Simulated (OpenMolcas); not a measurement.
**Pr⁴⁺ among point charges: CASSCF and CASPT2 levels and susceptibility**

How does a field of 8 point charges split the states of Pr⁴⁺, and what χT follows?

Program: OpenMolcas 26.06. Level of theory: state-averaged CASSCF and CASPT2, spin-orbit coupling by RASSI with atomic mean-field integrals. These are calculated values, not measurements, unless marked.

### Step 1. The atom as given

| Property | Result |
| --- | --- |
| Species | Pr⁴⁺ (praseodymium, Z = 59, 55 electrons) |
| Basis | ANO-RCC-VTZP [8s7p5d3f2g1h], 104 functions |
| Scalar Hamiltonian | DKH2, point nucleus |
| Inactive shells | 1s 2s 2p 3s 3p 3d 4s 4p 4d 5s 5p |
| Active space | 1 electron in 7 orbitals (4f) |
| Some configurations of this space | 4f |
| Orbitals | optimised for the highest spin of each parity, averaged over all roots |

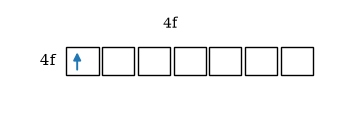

Occupation of the outer shells (arrows by Hund's rule).

The ion sits among 8 point charges of -0.5 e arranged as a hexagonal bipyramid (D6h), 3.1 Å from the ion, with the axial distance 2.914 Å.

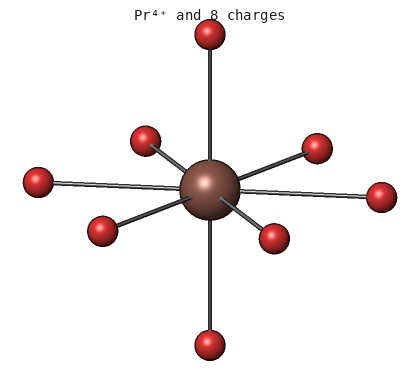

The ion and the point charges (red).

The work runs as a chain of OpenMolcas steps in one folder; each step below is one input file. Labels, J, g values, rates, χT and fits are worked out afterwards by a script from the matrices that RASSI stores. The input lists half of the charges; inversion (Group=XYZ) makes the rest.

### Step 2. One- and two-electron integrals

Input file a.inp:

```
&GATEWAY
Coord
1

Pr 0.0 0.0 0.0
Basis=ANO-RCC-VTZP
Group=XYZ
NoMove
AngMom=0.0 0.0 0.0
AMFI
XField
4 Angstrom 0
3.100000 0.000000 0.000000 -0.500000
1.550000 2.684679 0.000000 -0.500000
1.550000 -2.684679 0.000000 -0.500000
0.000000 0.000000 2.914000 -0.500000
&SEWARD
```

Started as:

```bash
$ OMP_NUM_THREADS=1 MOLCAS_MEM=2252 MOLCAS_PROJECT=a pymolcas a.inp > a.log
```

The log of the run:

```text
Basis set label: PR.ANO-RCC...8S7P5D3F2G1H.

      Electronic valence basis set:
      ------------------
      Associated Effective Charge  59.000000 au
      Associated Actual Charge     59.000000 au
      Nuclear Model: Point charge

      Shell  nPrim  nBasis  Cartesian Spherical Contaminant
         s      25       8        X
         p      22       7        X
         d      15       5                 X
         f      11       3                 X
         g       4       2                 X
         h       2       1                 X
                  Relativistic Douglas-Kroll-Hess integrals:
                    - DKH order of Hamiltonian: 2
                    - DKH order of Properties : 0
                  Atomic mean-field integrals
```

### Step 3. Reference wave functions, doublets of odd parity, 7 roots

Input file a.inp:

```
&RASSCF
FileOrb=start.orb
Symmetry=2
Spin=2
nActEl=1 0 0
Inactive=15 12
Ras2=0 7
CIRoot=7 7 1
SDav=7
CIMx=300
Iter=120 100
PrWF=0.3
OrbListing=Nothing
MaxOrb=0
>>> COPY $Project.JobIph JOB001
```

start.orb holds the contracted functions of the basis, ordered by shell, or the orbitals of the step before.

The log of the run:

```text
Wave function specifications:
      -----------------------------

      Number of closed shell electrons          54
      Number of electrons in active shells       1
      Max number of holes in RAS1 space          0
      Max nr of electrons in RAS3 space          0
      Number of inactive orbitals               27
      Number of active orbitals                  7
      Number of secondary orbitals              70
      Spin quantum number                      0.5
      State symmetry                             2
Orbital specifications:
      -----------------------

      Symmetry species                           1   2
                                                ag  au
      Frozen orbitals                            0   0
      Inactive orbitals                         15  12
      Active orbitals                            0   7
      RAS1 orbitals                              0   0
      RAS2 orbitals                              0   7
      RAS3 orbitals                              0   0
      Secondary orbitals                        36  34
      Deleted orbitals                           0   0
      Number of basis functions                 51  53
      Number of CSFs                             7
      Number of root(s) required                 7
      Iter CI   SX   CI       RASSCF       Energy    max ROT     max BLB   max BLB  Level Ln srch  Step   QN
          iter iter root      energy       change     param      element    value   shift minimum  type update
 Nr of preliminary CI iterations:   1
      Total energies have been shifted. Add                -9000.00 au
        1   1    9    0  -229.57214286    0.00E+00  -1.67E-01*  10  23 2 -4.50E-01*  0.00   0.00    SX    NO
        2   1   10    0  -229.86888557   -2.97E-01* -7.61E-02   13  27 1  1.11E-01*  0.09   0.00    SX    NO
        3   1   10    0  -229.88527166   -1.64E-02* -4.92E-02   10  23 2 -2.85E-02*  0.00   0.00    SX    NO
        4   1   10    0  -229.88719287   -1.92E-03* -3.50E-02   13  27 1  1.41E-02*  0.03   0.00    SX    NO
        5   1    9    0  -229.88766118   -4.68E-04*  1.31E-02   11  25 1 -6.50E-03*  0.00   0.60    LS   YES
        6   1    8    0  -229.88806746   -4.06E-04*  3.20E-03   15  18 1 -1.28E-03*  0.01   1.08    QN   YES
        7   1    8    0  -229.88807605   -8.59E-06*  2.39E-03   12  26 1 -6.75E-04*  0.01   0.70    QN   YES
        8   1    7    0  -229.88807809   -2.04E-06*  9.16E-04   17  20 2  1.28E-04*  0.01   0.80    QN   YES
        9   1    7    0  -229.88807835   -2.60E-07*  2.20E-04   13  27 1  1.59E-04*  0.01   0.67    QN   YES
       10   1    5    0  -229.88807845   -9.90E-08*  4.71E-05   12  26 1 -9.78E-06   0.01   0.97    QN   YES
       11   1    5    0  -229.88807845   -3.71E-10  -3.87E-05   16  22 2  5.38E-06   0.01   0.61    QN   YES
      Convergence after 11 iterations
       12   1    5    0  -229.88807845   -3.84E-10  -3.87E-05   12  16 2  2.36E-06   0.01   0.61    QN   YES
      Natural orbitals and occupation numbers for root  1
      sym 2:   0.000000   1.000000   0.000000   0.000000  -0.000000  -0.000000  -0.000000
      Natural orbitals and occupation numbers for root  2
      sym 2:   0.000000   0.000000  -0.000000   0.000000  -0.000000   1.000000  -0.000000
      Natural orbitals and occupation numbers for root  3
      sym 2:  -0.000000  -0.000000   1.000000   0.000000   0.000000  -0.000000   0.000000
::    RASSCF root number  1 Total energy:  -9229.88823874
::    RASSCF root number  2 Total energy:  -9229.88823874
::    RASSCF root number  3 Total energy:  -9229.88823030
::    RASSCF root number  4 Total energy:  -9229.88823030
::    RASSCF root number  5 Total energy:  -9229.88816485
::    RASSCF root number  6 Total energy:  -9229.88774678
::    RASSCF root number  7 Total energy:  -9229.88769947
```

### Step 4. RASSI: spin-orbit coupling between the states

Input file a.inp:

```
&RASSI
NrOfJobIphs=1 7
1 2 3 4 5 6 7
IphNames
JOB001
EJob
SpinOrbit
DIPRint=1.0
SOCoupling=1000.0
Subsets=2
Property=9
'ANGMOM' 1 'ANGMOM' 2 'ANGMOM' 3 'MLTPL  1' 1 'MLTPL  1' 2 'MLTPL  1' 3
'AMFI' 1 'AMFI' 2 'AMFI' 3
SOProperty=3
'ANGMOM' 1 'ANGMOM' 2 'ANGMOM' 3
```

The log of the run:

```text
SPIN-FREE ENERGIES:
  (Shifted by EMIN (a.u.) =      -9229.8882387361)

 SF State       Relative EMIN(au)   Rel lowest level(eV)    D:o, cm**(-1)      L_eff

     1             0.0000000000        0.0000000000              0.0000         3.0
     2             0.0000000000        0.0000000000              0.0000         3.0
     3             0.0000084399        0.0002296612              1.8523         3.0
     4             0.0000084399        0.0002296612              1.8523         3.0
     5             0.0000738903        0.0020106578             16.2170         3.0
     6             0.0004919581        0.0133868630            107.9723         3.0
     7             0.0005392667        0.0146741951            118.3554         3.0
     Dipole printing threshold changed to   1.00000000E+00
Eigenvalues of complex Hamiltonian:
   -----------------------------------
  (Shifted by EMIN (a.u.) =      -9229.8882387361)

 SO State       Relative EMIN(au)   Rel lowest level(eV)    D:o, cm**(-1)     J-value

     1            -0.0082856670        0.0000000000              0.0000         2.1
     2            -0.0082856670        0.0000000000              0.0000         2.1
     3            -0.0082529842        0.0008893429              7.1730         2.5
     4            -0.0082529842        0.0008893429              7.1730         2.5
     5            -0.0078529155        0.0117757685             94.9780         1.2
     6            -0.0078529155        0.0117757685             94.9780         1.2
     7             0.0062225103        0.3947876149           3184.1769         3.2
     8             0.0062225103        0.3947876149           3184.1769         3.2
     9             0.0062629873        0.3958890507           3193.0605         3.5
    10             0.0062629873        0.3958890507           3193.0605         3.5
    11             0.0062922327        0.3966848593           3199.4792         2.6
    12             0.0062922327        0.3966848593           3199.4792         2.6
    13             0.0067358314        0.4087557946           3296.8378         1.4
    14             0.0067358314        0.4087557946           3296.8378         1.4
Weights of the five most important spin-orbit-free states for each spin-orbit state.

 SO State  Total energy (au)           Spin-free states, spin, and weights
 -------------------------------------------------------------------------------------------------------
    1        -0.008286       1 0.5  0.3573    2 0.5  0.3573    3 0.5  0.1427    4 0.5  0.1427    5 0.5  0.0000
    2        -0.008286       1 0.5  0.3573    2 0.5  0.3573    3 0.5  0.1427    4 0.5  0.1427    5 0.5  0.0000
    3        -0.008253       5 0.5  0.4264    4 0.5  0.2868    3 0.5  0.2868    1 0.5  0.0000    2 0.5  0.0000
    4        -0.008253       5 0.5  0.4264    4 0.5  0.2868    3 0.5  0.2868    1 0.5  0.0000    2 0.5  0.0000
    5        -0.007853       6 0.5  0.4254    7 0.5  0.4227    2 0.5  0.0759    1 0.5  0.0759    5 0.5  0.0000
    6        -0.007853       6 0.5  0.4254    7 0.5  0.4227    2 0.5  0.0759    1 0.5  0.0759    5 0.5  0.0000
    7         0.006223       3 0.5  0.3573    4 0.5  0.3573    1 0.5  0.1427    2 0.5  0.1427    5 0.5  0.0000
    8         0.006223       3 0.5  0.3573    4 0.5  0.3573    1 0.5  0.1427    2 0.5  0.1427    5 0.5  0.0000
    9         0.006263       5 0.5  0.5736    4 0.5  0.2132    3 0.5  0.2132    2 0.5  0.0000    1 0.5  0.0000
   10         0.006263       5 0.5  0.5736    4 0.5  0.2132    3 0.5  0.2132    2 0.5  0.0000    1 0.5  0.0000
   11         0.006292       2 0.5  0.4239    1 0.5  0.4239    6 0.5  0.0843    7 0.5  0.0680    5 0.5  0.0000
   12         0.006292       2 0.5  0.4239    1 0.5  0.4239    6 0.5  0.0843    7 0.5  0.0680    5 0.5  0.0000
```

These steps took 3.6 s in all on 1 thread of Arm Neoverse V1, shared host.

States without spin-orbit coupling:

```tsv
state	degeneracy	E (cm-1)	free-ion L (%)
doublet	2	0	F (100)
doublet	2	2	F (100)
doublet	1	16	F (100)
doublet	1	108	F (100)
doublet	1	118	F (100)
```

With spin-orbit coupling:

| E (cm-1) | Degeneracy | 2S+1 | J | abs mJ (%) | g |
| --- | --- | --- | --- | --- | --- |
| 0.0 | 2 | 2 | 2.50 | 3/2 (100) | 0.00 0.00 2.57 |
| 7.2 | 2 | 2 | 2.50 | 1/2 (100) | 0.85 2.57 2.57 |
| 95.0 | 2 | 2 | 2.50 | 5/2 (100) | 0.00 0.00 4.30 |
| 3184 | 2 | 2 | 3.50 | 3/2 (100) | 0.00 0.00 3.43 |
| 3193 | 2 | 2 | 3.50 | 1/2 (100) | 1.15 4.57 4.57 |
| 3199 | 2 | 2 | 3.50 | 5/2 (100) | 0.13 0.13 5.69 |
| 3297 | 2 | 2 | 3.50 | 7/2 (100) | 0.13 0.13 8.00 |

Principal g values are given for doublets only; a zero marks a field direction without first-order Zeeman splitting.

Powder χT (cm³ K/mol): 0.36 at 2 K, 0.52 at 5 K, 0.63 at 10 K, 0.69 at 20 K, 0.76 at 50 K, 0.79 at 100 K, 0.80 at 150 K, 0.80 at 200 K, 0.81 at 250 K, 0.81 at 300 K.

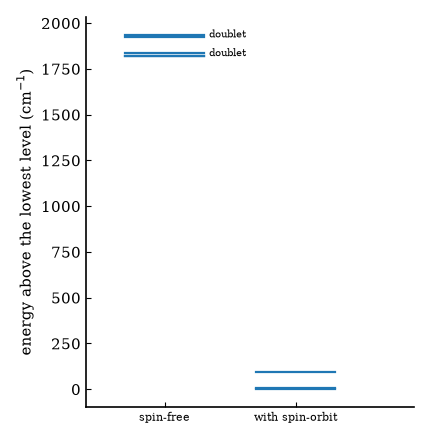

The states in the field without (left) and with (right) spin-orbit coupling.

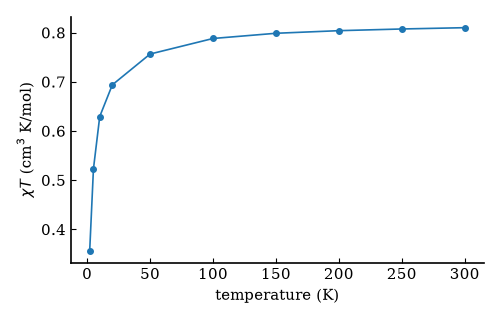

χT against temperature.

Stevens parameters of the J = 5/2 multiplet, 95 cm⁻¹ wide (cm⁻¹): B20 = 5.312e+00, B40 = 1.301e-01.

Orbitals of the lowest block (energies include the constant potential of the surroundings):

```tsv
shell	space	energy (hartree)	mean occupation	⟨r²⟩ (bohr²)
1s	inactive	-1550.1981	2.000	0.000755
2s	inactive	-254.6353	2.000	0.0124
2p	inactive	-228.1076	6.000	0.00995
3s	inactive	-57.7318	2.000	0.0840
3p	inactive	-49.0926	6.000	0.0840
3d	inactive	-36.7858	10.000	0.0717
4s	inactive	-13.2156	2.000	0.432
4p	inactive	-10.2590	6.000	0.485
4d	inactive	-5.8554	10.000	0.596
4f	RAS2		1.000	1.03
5s	inactive	-2.6811	2.000	2.34
5p	inactive	-1.7920	6.000	2.94
```

### Step 5. CASPT2: IPEA 0.25, imaginary shift 0.1 (closed shells correlated: 5s 5p)

Input file a.inp:

```
>>> COPY JOB001 $Project.JobIph
&CASPT2
Multistate=7 1 2 3 4 5 6 7
NoMult
Frozen=14 9
IPEA=0.25
Imaginary=0.1
MaxIter=60
WThr=0.0 0.3 0.05
PrWF=0.5
NoMix
```

The log of the run:

```text
Orbital specifications:
      -----------------------

      Symmetry species                           1   2
                                                ag  au
      Frozen orbitals                           14   9
      Inactive orbitals                          1   3
      Active orbitals                            0   7
      Secondary orbitals                        36  34
      Deleted orbitals                           0   0
      Number of basis functions                 51  53
Type of calculation                        SS-CASPT2
      Fock operator                              state-specific
      IPEA shift                                 0.25
      Real shift                                 0.00
      Imaginary shift                            0.10
      The input orbitals will be transformed to quasi-canonical
Reference energy:       -9229.8882387361
      E2 (Non-variational):      -0.2086204332
      Shift correction:          -0.0001428860
      E2 (Variational):          -0.2087633192
      Total energy:           -9230.0970020553
      Residual norm:              0.0000005782
      Reference weight:           0.95112
      Contributions to the CASPT2 correlation energy
      Active & Virtual Only:         -0.0000000000
      One Inactive Excited:          -0.0305169283
      Two Inactive Excited:          -0.1781035049
Reference energy:       -9229.8882387361
      E2 (Non-variational):      -0.2086234061
      Shift correction:          -0.0001429113
      E2 (Variational):          -0.2087663174
      Total energy:           -9230.0970050535
      Residual norm:              0.0000005846
      Reference weight:           0.95112
      Contributions to the CASPT2 correlation energy
      Active & Virtual Only:         -0.0000000000
      One Inactive Excited:          -0.0305199014
      Two Inactive Excited:          -0.1781035047
::    CASPT2 Root  1     Total energy:  -9230.09700206
::    CASPT2 Root  2     Total energy:  -9230.09700505
::    CASPT2 Root  3     Total energy:  -9230.09730724
::    CASPT2 Root  4     Total energy:  -9230.09730721
::    CASPT2 Root  5     Total energy:  -9230.09696205
::    CASPT2 Root  6     Total energy:  -9230.09650539
::    CASPT2 Root  7     Total energy:  -9230.09645420
```

This run took 3.1 s in all on 1 thread of Arm Neoverse V1, shared host.

SS-CASPT2: lowest energy less the reference's lowest, -0.2091 hartree; reference weights 0.951.

Spin-free states:

```tsv
state	degeneracy	E (cm-1)	free-ion L (%)
doublet	2	0	F (100)
doublet	2	67	F (100)
doublet	1	76	F (100)
doublet	1	176	F (100)
doublet	1	187	F (100)
```

With spin-orbit coupling:

```json
{"E (cm-1)": "0", "Degeneracy": "2", "2S+1": "2", "J": "2.50", "abs mJ (%)": "1/2 (100)", "g": "0.83 2.58 2.58"}
{"E (cm-1)": "16", "Degeneracy": "2", "2S+1": "2", "J": "2.50", "abs mJ (%)": "3/2 (100)", "g": "0.00 0.00 2.59"}
{"E (cm-1)": "130", "Degeneracy": "2", "2S+1": "2", "J": "2.50", "abs mJ (%)": "5/2 (100)", "g": "0.00 0.00 4.30"}
{"E (cm-1)": "3170", "Degeneracy": "2", "2S+1": "2", "J": "3.50", "abs mJ (%)": "3/2 (100)", "g": "0.00 0.00 3.41"}
{"E (cm-1)": "3200", "Degeneracy": "2", "2S+1": "2", "J": "3.50", "abs mJ (%)": "1/2 (100)", "g": "1.17 4.58 4.58"}
{"E (cm-1)": "3240", "Degeneracy": "2", "2S+1": "2", "J": "3.50", "abs mJ (%)": "5/2 (100)", "g": "0.14 0.14 5.69"}
{"E (cm-1)": "3330", "Degeneracy": "2", "2S+1": "2", "J": "3.50", "abs mJ (%)": "7/2 (100)", "g": "0.14 0.14 8.00"}
```

Powder χT (cm³ K/mol): 0.50 at 2 K, 0.59 at 5 K, 0.68 at 10 K, 0.73 at 20 K, 0.76 at 50 K, 0.78 at 100 K, 0.80 at 150 K, 0.80 at 200 K, 0.81 at 250 K, 0.81 at 300 K.

### Step 6. The methods side by side

A. CASSCF
B. SS-CASPT2, IPEA 0.25, imaginary shift 0.1 (closed shells correlated: 5s 5p)

```tsv
method	ground state	first state of that spin (cm-1)	first gap with spin-orbit (cm-1)	χT at 300 K
A	doublet	doublet 1.852	7.2	0.81
B	doublet	doublet 66.65	15.6	0.81
```

### Step 7. Results

| quantity | value |
| --- | --- |
| method | SS-CASPT2, IPEA 0.25, imaginary shift 0.1 (closed shells correlated: 5s 5p) |
| spin-free ground state | doublet, 2-fold in its orbital part |
| first state of the same spin within the active space | doublet at 66.6 cm⁻¹ |
| lowest level | 2-fold, g = 0.83, 2.58, 2.58 |
| next level | 15.6 cm⁻¹ |
| χT at 300 K | 0.81 cm³ K/mol |
| effective moment at 300 K | 2.54 μB |

Cost by method:

```tsv
method	time of its own steps	time with the reference
A. CASSCF	3.6 s	3.6 s
B. SS-CASPT2, IPEA 0.25, imaginary shift 0.1, +5s 5p	3.1 s	6.7 s
```

Times are of one thread on a shared host.

**Reading.** The spin-free ground state (doublet) comes to 100 % from free-ion F terms and keeps the highest spin of the shell. Point charges carry no covalency, so the field is a model and not that of real ligands.
